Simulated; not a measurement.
# Br: a two-dimensional strain map, part 2 of 2

The task, for Br: map the energy over biaxial and axial strain.

DFT PBEsol, scalar-relativistic, plane waves, PAW.

## (9) Point p = 0.000, q = 0.050

input.yaml reads:

```yaml
crystal:
  lattice:
    - [-1.286768405, 1.7199972, 3.756890718]
    - [1.286768405, -1.7199972, 3.756890718]
    - [1.286768405, 1.7199972, -3.756890718]
  atoms:
    - { symbol: Br, position: [0.0, 0.0, 0.0] }
basis:
  ecutwfc: 420
kpoints:
  mp_grid: { grid: [22, 22, 22] }
hamiltonian:
  xc: pbesol
scf:
  occupations: { method: gaussian, width: 0.15 }
output:
  forces: true
  stress: true
  eigenvalues: true
```

Output, cut to the lines that bear on the results:

```text
Warning: RAYON_NUM_THREADS=1 ignored (pool sized by the plan → 1); use --threads N
[...]
Pseudopotentials: kind: paw
Pseudopotential: Br, paw, valence charge 7, recommended cutoff 420 eV (normal), Br.paw
Functional definition: PBEsol
[...]
Crystal: 1 atoms, lattice volume = 33.260 Å³
Basis set: ecut = 420 eV, 653 PW (Γ), FFT grids on a1+a3, a2+a3, a3, exchange–correlation on 48×36×60 points (8 copies of the dense FFT grid, shifted against one another)
Bands: 8, of which v1, the nominal top of the filled ones, is band 4 counted from 1 (3 counted from 0)
Symmetry: 8 space group operations
Space group: Immm (ITA 71), of the structure as read, at distance tolerance 3.2e-5 Å
k-points: 1530 of 10648
[...]
SCF iter   1: F=—  HF=-2736.376471 eV  |F-HF|=—  |Δ(HF+E_count)|=         —  Δρ=2.28e-3  dr2=1.68e-3  ethr=1.77e-3  ⟨swp⟩=7.5  Hψ=109368  notcnv=0
[...]
SCF iter   6: F=-2736.376565 eV  HF=-2736.376565 eV  |F-HF|=1.13e-9  |Δ(HF+E_count)|=   5.20e-9  Δρ=3.32e-6  dr2=3.40e-9  ethr=1.32e-9  ⟨swp⟩=4.9  Hψ=62326  notcnv=0
[...]
SCF converged after 6 iterations
Free energy (F): -2736.376565 eV
[...]
E sigma→0 (E₀):  -2736.372558 eV
Entropy (-TS):   -0.008013 eV (-8.013 meV/atom)
Fermi energy:    1.779739 eV
[...]
--- Forces (eV/Å), atoms counted from 1 ---
  atom   1  Br     0.00000000     0.00000000     0.00000000
[...]
--- Stress (GPa, compression-positive) ---
       -2.413147       0.000000       0.000000
        0.000000      -0.324044      -0.000000
        0.000000      -0.000000      -0.233764
  P = ⅓ Tr σ = -0.9903 GPa (-9.903 kbar)
--- Band table (eV; the first three rows and the last of 1530) ---
  k-point 0: bands = ["-14.0548", "-0.3642", "0.5550", "5.6306", "6.8418", "10.6690", "14.0024", "14.6259"]
[...]
```

Run time: 8.1 s. Hardware: 1 thread of an x86-64 CPU, shared host; peak memory 0.75 GiB.

## (10) p = 0.050, q = -0.050

Changes to input.yaml since step 9:

```diff
@@ -2,5 +2,5 @@
   lattice:
-    - [-1.286768405, 1.7199972, 3.756890718]
-    - [1.286768405, -1.7199972, 3.756890718]
-    - [1.286768405, 1.7199972, -3.756890718]
+    - [-1.3511068252, 1.80599706, 3.399091602]
+    - [1.3511068252, -1.80599706, 3.399091602]
+    - [1.3511068252, 1.80599706, -3.399091602]
   atoms:
```

Output, cut to the lines that bear on the results:

```text
Warning: RAYON_NUM_THREADS=1 ignored (pool sized by the plan → 1); use --threads N
[...]
Pseudopotentials: kind: paw
Pseudopotential: Br, paw, valence charge 7, recommended cutoff 420 eV (normal), Br.paw
Functional definition: PBEsol
[...]
Crystal: 1 atoms, lattice volume = 33.176 Å³
Basis set: ecut = 420 eV, 645 PW (Γ), exchange–correlation on 60×60×60 points (8 copies of the dense FFT grid, shifted against one another)
Bands: 8, of which v1, the nominal top of the filled ones, is band 4 counted from 1 (3 counted from 0)
Symmetry: 8 space group operations
Space group: Immm (ITA 71), of the structure as read, at distance tolerance 3.2e-5 Å
k-points: 1530 of 10648
[...]
SCF iter   1: F=—  HF=-2736.299842 eV  |F-HF|=—  |Δ(HF+E_count)|=         —  Δρ=2.81e-3  dr2=2.49e-3  ethr=1.77e-3  ⟨swp⟩=7.2  Hψ=107761  notcnv=0
[...]
SCF iter   6: F=-2736.299264 eV  HF=-2736.299264 eV  |F-HF|=2.13e-9  |Δ(HF+E_count)|=   3.05e-8  Δρ=4.87e-6  dr2=7.00e-9  ethr=1.43e-9  ⟨swp⟩=6.8  Hψ=64867  notcnv=0
[...]
SCF converged after 6 iterations
Free energy (F): -2736.299264 eV
[...]
E sigma→0 (E₀):  -2736.292043 eV
Entropy (-TS):   -0.014442 eV (-14.442 meV/atom)
Fermi energy:    1.458456 eV
[...]
--- Forces (eV/Å), atoms counted from 1 ---
  atom   1  Br     0.00000000     0.00000000     0.00000000
[...]
--- Stress (GPa, compression-positive) ---
      -10.080366       0.000000       0.000000
        0.000000      -1.639358       0.000000
        0.000000       0.000000       0.255049
  P = ⅓ Tr σ = -3.8216 GPa (-38.216 kbar)
--- Band table (eV; the first three rows and the last of 1530) ---
  k-point 0: bands = ["-13.6343", "0.3555", "0.5974", "4.5915", "7.1767", "11.7011", "13.0924", "13.9349"]
[...]
```

Wall time 8.6 s (1 thread of an x86-64 CPU, shared host); peak memory 0.77 GiB.

## (11) At p = 0.050, q = 0.000

Changes to input.yaml since step 10:

```diff
@@ -2,5 +2,5 @@
   lattice:
-    - [-1.3511068252, 1.80599706, 3.399091602]
-    - [1.3511068252, -1.80599706, 3.399091602]
-    - [1.3511068252, 1.80599706, -3.399091602]
+    - [-1.3511068252, 1.80599706, 3.57799116]
+    - [1.3511068252, -1.80599706, 3.57799116]
+    - [1.3511068252, 1.80599706, -3.57799116]
   atoms:
```

Output, cut to the lines that bear on the results:

```text
[...]
SCF converged after 6 iterations
Free energy (F): -2736.300083 eV
[...]
E sigma→0 (E₀):  -2736.292930 eV
Entropy (-TS):   -0.014306 eV (-14.306 meV/atom)
Fermi energy:    1.035798 eV
[...]
--- Forces (eV/Å), atoms counted from 1 ---
  atom   1  Br     0.00000000     0.00000000     0.00000000
[...]
--- Stress (GPa, compression-positive) ---
       -9.601432       0.000000       0.000000
        0.000000      -1.669589       0.000000
        0.000000       0.000000      -0.066726
  P = ⅓ Tr σ = -3.7792 GPa (-37.792 kbar)
--- Band table (eV; the first three rows and the last of 1530) ---
  k-point 0: bands = ["-14.0094", "-0.2928", "0.1236", "4.1465", "6.6088", "10.8459", "12.8770", "13.4239"]
[...]
```

Wall time 8.8 s (1 thread of an x86-64 CPU, shared host); peak memory 0.79 GiB.

## (12) p = 0.050, q = 0.050

Changes to input.yaml since step 11:

```diff
@@ -2,5 +2,5 @@
   lattice:
-    - [-1.3511068252, 1.80599706, 3.57799116]
-    - [1.3511068252, -1.80599706, 3.57799116]
-    - [1.3511068252, 1.80599706, -3.57799116]
+    - [-1.3511068252, 1.80599706, 3.756890718]
+    - [1.3511068252, -1.80599706, 3.756890718]
+    - [1.3511068252, 1.80599706, -3.756890718]
   atoms:
```

Output, cut to the lines that bear on the results:

```text
Warning: RAYON_NUM_THREADS=1 ignored (pool sized by the plan → 1); use --threads N
[...]
Pseudopotentials: kind: paw
Pseudopotential: Br, paw, valence charge 7, recommended cutoff 420 eV (normal), Br.paw
Functional definition: PBEsol
[...]
Crystal: 1 atoms, lattice volume = 36.669 Å³
Basis set: ecut = 420 eV, 727 PW (Γ), exchange–correlation on 60×60×60 points (8 copies of the dense FFT grid, shifted against one another)
Bands: 8, of which v1, the nominal top of the filled ones, is band 4 counted from 1 (3 counted from 0)
Symmetry: 8 space group operations
Space group: Immm (ITA 71), of the structure as read, at distance tolerance 3.3e-5 Å
k-points: 1530 of 10648
[...]
SCF iter   1: F=—  HF=-2736.298450 eV  |F-HF|=—  |Δ(HF+E_count)|=         —  Δρ=1.64e-3  dr2=1.01e-3  ethr=1.77e-3  ⟨swp⟩=7.3  Hψ=107688  notcnv=0
[...]
SCF iter   6: F=-2736.298485 eV  HF=-2736.298485 eV  |F-HF|=1.80e-8  |Δ(HF+E_count)|=   6.94e-8  Δρ=1.02e-5  dr2=3.12e-8  ethr=1.43e-9  ⟨swp⟩=7.3  Hψ=66834  notcnv=0
[...]
SCF converged after 6 iterations
Free energy (F): -2736.298485 eV
[...]
E sigma→0 (E₀):  -2736.291372 eV
Entropy (-TS):   -0.014226 eV (-14.226 meV/atom)
Fermi energy:    0.656665 eV
[...]
--- Forces (eV/Å), atoms counted from 1 ---
  atom   1  Br     0.00000000     0.00000000     0.00000000
[...]
--- Stress (GPa, compression-positive) ---
       -9.136302       0.000000       0.000000
        0.000000      -1.630619       0.000000
        0.000000       0.000000      -0.202975
  P = ⅓ Tr σ = -3.6566 GPa (-36.566 kbar)
--- Band table (eV; the first three rows and the last of 1530) ---
  k-point 0: bands = ["-14.3568", "-0.8611", "-0.2932", "3.7509", "6.1238", "10.1307", "12.6868", "12.9775"]
[...]
```

It took 9.5 s on 1 thread of an x86-64 CPU, shared host; peak memory 0.8 GiB.

## (13) p = -0.050, q = -0.025

Changes to input.yaml since step 12:

```diff
@@ -2,5 +2,5 @@
   lattice:
-    - [-1.3511068252, 1.80599706, 3.756890718]
-    - [1.3511068252, -1.80599706, 3.756890718]
-    - [1.3511068252, 1.80599706, -3.756890718]
+    - [-1.2224299847, 1.63399734, 3.488541381]
+    - [1.2224299847, -1.63399734, 3.488541381]
+    - [1.2224299847, 1.63399734, -3.488541381]
   atoms:
```

Output, cut to the lines that bear on the results:

```text
[...]
SCF converged after 6 iterations
Free energy (F): -2736.329434 eV
[...]
E sigma→0 (E₀):  -2736.327579 eV
Entropy (-TS):   -0.003711 eV (-3.711 meV/atom)
Fermi energy:    3.847723 eV
[...]
--- Forces (eV/Å), atoms counted from 1 ---
  atom   1  Br     0.00000000     0.00000000    -0.00000000
[...]
--- Stress (GPa, compression-positive) ---
       12.441133       0.000000       0.000000
        0.000000       3.071756       0.000000
        0.000000       0.000000       0.240306
  P = ⅓ Tr σ = 5.2511 GPa (52.511 kbar)
--- Band table (eV; the first three rows and the last of 1530) ---
  k-point 0: bands = ["-13.1115", "1.2286", "2.3366", "8.5406", "8.6873", "12.4497", "15.9069", "17.5256"]
[...]
```

Run time: 6.9 s. Hardware: 1 thread of an x86-64 CPU, shared host; peak memory 0.69 GiB.

## (14) The scan collected

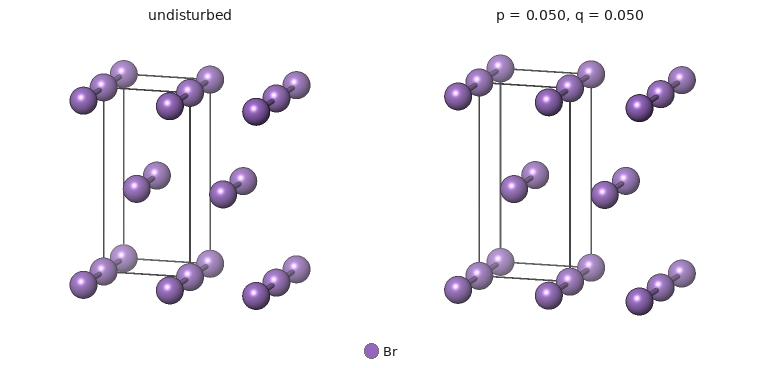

The undisturbed cell and the costliest point of the scan, at one scale, with neighbouring cells.

Energy above the undisturbed cell in meV/atom; points alike by symmetry are filled in, and a dash was not computed:

```csv
p \ q,-0.050,-0.025,0.000,0.025,0.050
-0.050,50.5,48.6,48.2,–,49.8
-0.025,–,–,–,–,–
0.000,1.9,–,0.0,–,1.5
0.025,–,–,–,–,–
0.050,78.8,–,78.0,–,79.5
```

Pressure in GPa:

```csv
p \ q,-0.050,-0.025,0.000,0.025,0.050
-0.050,5.5,5.3,5.0,–,4.7
-0.025,–,–,–,–,–
0.000,-0.8,–,-1.0,–,-1.0
0.025,–,–,–,–,–
0.050,-3.8,–,-3.8,–,-3.7
```

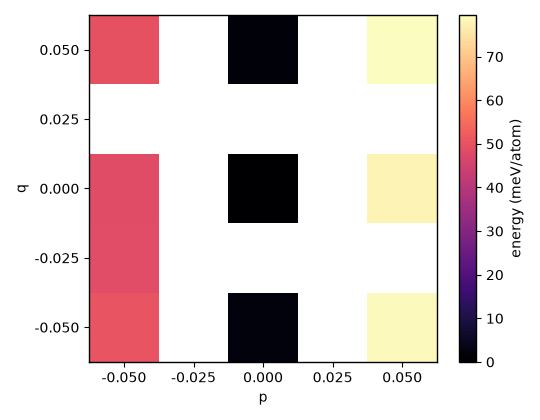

The energy map; blank cells were not computed.

## (15) What came out

What follows sums up all 2 parts.

```
                         quantity                                     value
                    highest point  79.5 meV/atom at (p, q) = (0.050, 0.050)
lowest point away from the origin            1.5 meV/atom at (0.000, 0.050)
```

What this shows: The undisturbed cell is the lowest computed point. At |p| = |q| = 0.050, points where p and q have the same sign cost 65.0 meV/atom on average, those of opposite sign 64.3: the coupling between the plane and z is weak. The final runs have no spin polarisation, so no magnetic state was tried and one may lie lower.
